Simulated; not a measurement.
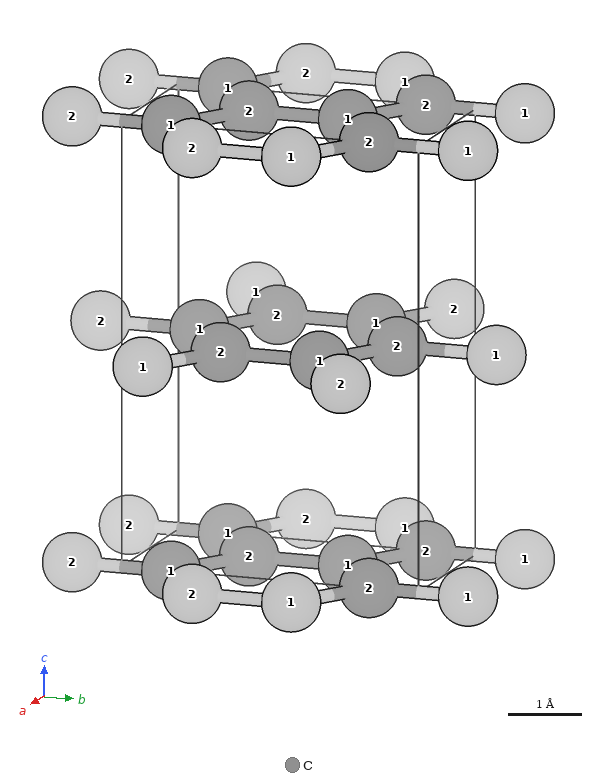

The structure (ball-and-stick view of the cell 4 times as large as that of the calculation, set on its symmetry axes, seen slightly off an axis; neighbours outside the cell are drawn fainter; atoms are numbered from 1 in the order of the input).

**C: single-point calculation**

C (2 atoms in the cell), computed with DFT PBE+D3(BJ), scalar-relativistic, plane waves, PAW, PAW set soft_1, no spin polarisation.

The structure derives from an entry of the Crystallography Open Database. Figures and captions count atoms from 1; the log counts them from 0 in places.

### The input
```yaml
crystal:
  lattice:
    - [0.0, 2.1730530971, 3.1588607256]
    - [1.146062583, 0.0, 3.1588607256]
    - [1.146062583, 2.1730530971, 0.0]
  atoms:
    - { symbol: C, position: [0.1666966007, 0.8333033993, 0.1666966007] }
    - { symbol: C, position: [0.8333033993, 0.1666966007, 0.8333033993] }
basis:
  ecutwfc: 520.0
kpoints:
  mp_grid: { grid: [18, 18, 18] }
hamiltonian:
  xc: pbe
  pseudopotentials: { kind: paw, paw: { folder: soft_1 } }
  dispersion: d3bj
scf:
  occupations: { method: gaussian, width: 0.03 }
output:
  forces: true
  stress: true
  eigenvalues: true
  write_density: true
  write_potential: true
  elf: true
  volumetric_format: npy
```

Run on 1 thread of AMD EPYC (Zen 5), 64 GiB of memory available, shared host.

Launch command:
```bash
dft run input.yaml --threads 1 --pin off --max-ram 2048MiB --backend cpu --events-out ev --progress --plain --runs-dir out
```

### The program's output
```
Engine: dft, x86_64-unknown-linux-gnu
Pseudopotentials: kind: paw
Pseudopotential: C, paw, valence charge 4, recommended cutoff 420 eV (normal), [file]
Functional definition: PBE
  parameter kappa = 0.804
  parameter beta = 0.06672455060314922
  exchange = pbe_x(kappa = kappa, mu = beta*pi^2/3)
  correlation = pbe_c(beta = beta)
Crystal: 2 atoms, lattice volume = 15.734 Å³
Basis set: ecut = 520 eV, 431 PW (Γ), exchange–correlation on 60×50×40 points (8 copies of the dense FFT grid, shifted against one another)
Bands: 8, of which v1, the nominal top of the filled ones, is band 4 counted from 1 (3 counted from 0)
Symmetry: 8 space group operations
Space group: Fmmm (ITA 69), of the structure as read, at distance tolerance 2.5e-5 Å
k-points: 865 of 5832
Non-local potential: C, projectors of the file, l = 0: 2, l = 1: 2, l = 2: 1
PAW form: soft (Blöchl's): semilocal exchange-correlation on the pseudo side does not see the compensation charge
PAW one-centre angular grid: C, 110 points (default); XC on 64 Gauss nodes
Initial density: superposition of atomic densities (chi_scale 0.1, normalization cell)
Initial wavefunctions: pseudopotential atomic-orbital guess
Functional: x = pbe(κ = 0.804, μ = 0.2195149727645171), c = pbe(β = 0.06672455060314922)
SCF iter   1: F=—  HF=-503.200142 eV  |F-HF|=—  |Δ(HF+E_count)|=         —  Δρ=1.53e-1  dr2=3.18e0  ethr=3.10e-3  ⟨swp⟩=4.8  Hψ=47562  notcnv=0
preconditioner: auto → none  [insulator: Δε(μ)=0.299 eV  Ē_g=20.217 eV  σ=0.030 eV  W_gap=1.00  n_scr=2 (ndim 8)  ℏωp=26.5 eV  f_vac=0.000  D(μ)=0.00/eV (n_scr^D=0)  ε∞_Penn≈2.7]
SCF iter   2: F=—  HF=-502.003557 eV  |F-HF|=—  |Δ(HF+E_count)|=    1.20e0  Δρ=6.28e-2  dr2=5.09e-1  ethr=3.10e-3  ⟨swp⟩=2.4  Hψ=20506  notcnv=0
SCF iter   3: F=—  HF=-501.809812 eV  |F-HF|=—  |Δ(HF+E_count)|=   1.94e-1  Δρ=5.18e-3  dr2=1.48e-3  ethr=3.10e-3  ⟨swp⟩=2.7  Hψ=16971  notcnv=0
SCF iter   4: F=—  HF=-501.811094 eV  |F-HF|=—  |Δ(HF+E_count)|=   1.28e-3  Δρ=4.26e-4  dr2=3.14e-5  ethr=1.84e-5  ⟨swp⟩=2.5  Hψ=17078  notcnv=0
SCF iter   5: F=—  HF=-501.811111 eV  |F-HF|=—  |Δ(HF+E_count)|=   1.67e-5  Δρ=8.38e-5  dr2=6.42e-7  ethr=3.93e-7  ⟨swp⟩=2.7  Hψ=10324  notcnv=0
SCF iter   6: F=-501.811112 eV  HF=-501.811112 eV  |F-HF|=1.95e-9  |Δ(HF+E_count)|=   8.71e-7  Δρ=5.87e-6  dr2=3.54e-9  ethr=1.25e-9  ⟨swp⟩=9.8  Hψ=50152  notcnv=0
SCF 1 converged in 6 iterations: F = -501.811112 eV  dr2 = 3.54e-9
  greatest PAW one-centre occupation: 0.691 electrons in one spin orbital (limit 2), on the C atom at site 1 (counted from 0), in its partial waves of l = 0
```

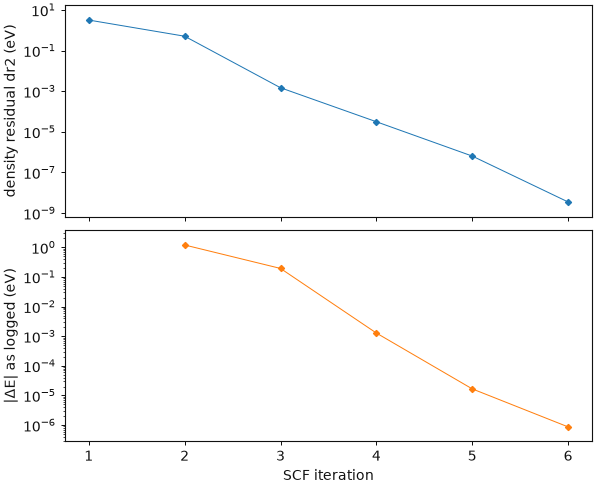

Convergence of the self-consistent field: density residual dr2 and size of the energy change against the SCF iteration. The residual falls at every step.

```
SCF converged after 6 iterations
Free energy (F): -501.811112 eV
Harris-Foulkes:  -501.811112 eV  (|F-HF|=1.95e-9)
Internal energy: -501.811082 eV  (E = F + TS)
E sigma→0 (E₀):  -501.811097 eV
Entropy (-TS):   -0.000030 eV (-0.015 meV/atom)
Fermi energy:    8.722350 eV
--- Per-component energies (eV) ---
  E_band       = -8.432988
  E_kinetic    = 182.516299
  E_local      = -273.443235  (includes V_loc(G=0)·N_el)
  E_nonlocal   = 47.977504
  E_hartree    = 84.161559
  E_xc         = -95.282428
  E_vxc        = -117.446198  (∫ρ·V_xc dr)
  E_paw        = -200.781165  (= ΣΔE_a)
  E_vpaw       = -16.360759  (= ΣTr[D̂ρ^β])
  E_aug_tail   = 0.000002  (compensation charges beyond the density's cutoff)
  E_ewald      = -246.637309
  E_disp       = -0.322307  (pairwise vdW)
  E_smearing   = -0.000030  (= −TS)
  E_closure    = -0.000000  (closes the sum)
  Σ components = -501.811112   (vs F -501.811112, Δ=0.00e0)
--- Forces (eV/Å), atoms counted from 1 ---
  atom   1  C      0.00000000    -1.39809361     0.00000000
  atom   2  C     -0.00000000     1.39809361    -0.00000000
  max |Σ_I F_I| component: 0.00e0 eV/Å
--- Stress (GPa, compression-positive) ---
       98.776846      -0.000000      -0.000000
       -0.000000      -4.153856      -0.000000
       -0.000000      -0.000000       4.421992
  P = ⅓ Tr σ = 33.0150 GPa (330.150 kbar)
--- Band table (eV; the first three rows and the last of 865) ---
  k-point 0: bands = ["-12.0558", "1.5749", "5.0430", "5.8114", "12.8972", "15.5883", "18.5448", "20.7514"]
  k-point 1: bands = ["-11.9715", "1.6440", "4.8666", "5.5106", "13.0379", "15.8649", "18.5406", "20.4597"]
  k-point 2: bands = ["-11.7192", "1.8525", "4.3740", "4.7071", "13.4587", "16.4568", "18.6897", "19.6343"]
  k-point 864: bands = ["-11.6004", "-1.0021", "5.0952", "5.7597", "15.7801", "18.3969", "20.1914", "20.7019"]
```

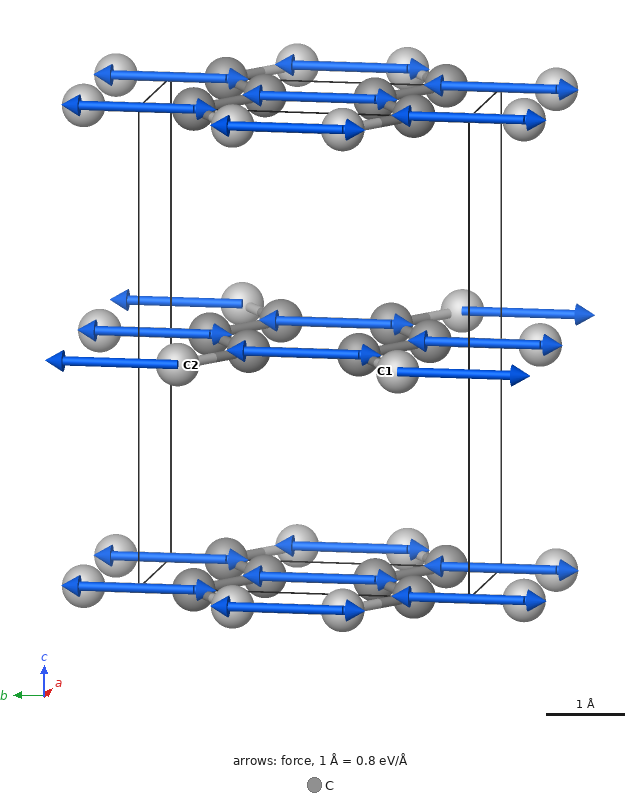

Forces on the atoms as blue arrows (ball-and-stick view of the cell 4 times as large as that of the calculation, set on its symmetry axes, seen at an oblique angle; neighbours outside the cell are drawn fainter; atoms are numbered from 1 in the order of the input). The largest act on C1, C2 (1.40 eV/Å). The geometry is not a stationary point of this energy.

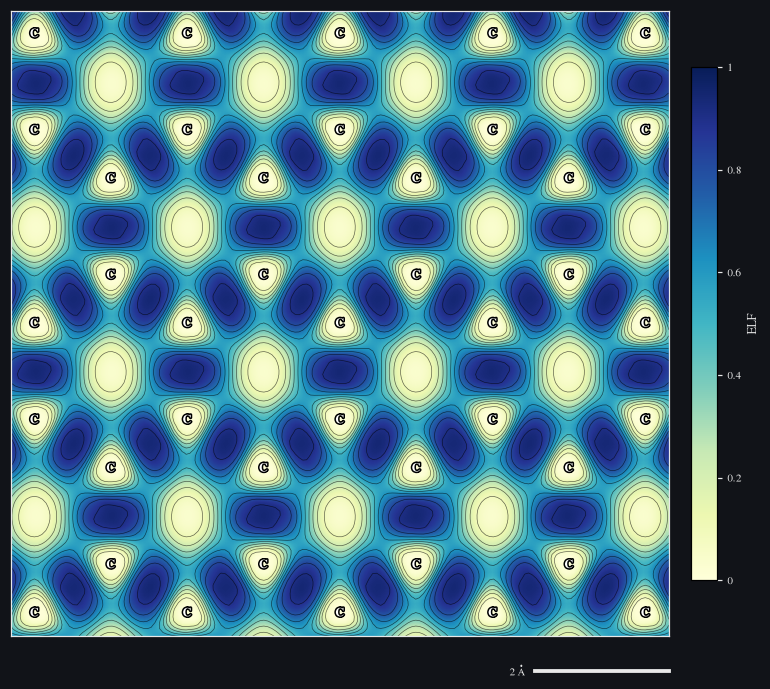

Electron localisation function on the (001) plane of the conventional cell. The section cuts through C sites. C–C (1.36 Å): the ELF peaks at about 0.95 between the atoms (a multiple bond by its length, whose ELF region spreads away from the axis). Core electrons are frozen (PAW), so the fields are smoothed inside the atomic spheres.

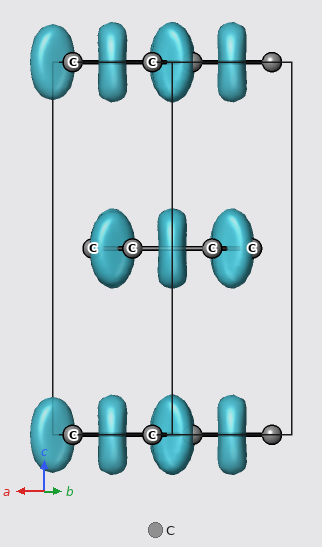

Isosurface of the electron localisation function at 0.8 (cyan), seen along [110]. Core shells and regions of very low density are left out. Sticks mark near contacts. The outline is the cell set on symmetry axes. Along the contacts the grid gives the following. C–C (1.36 Å): the ELF peaks at about 0.95 between the atoms; a multiple bond by its length, whose ELF region spreads away from the axis. C–C (1.45 Å): the ELF peaks at about 0.95 between the atoms, which marks a shared electron pair.

### Results in brief

| quantity | value |
| --- | --- |
| outcome | converged |
| space group (tolerance 0.01 Å) | Fmmm (69) |
| electrons treated | 8 |
| free energy | −501.8111 eV |
| Fermi energy | 8.722 eV |
| gap on the k-point mesh | none (metallic) |
| pressure | 33.01 GPa |
| largest force (length of the vector) | 1.398 eV/Å |
| wall time | 5.2 s |
| peak memory | 0.48 GiB |
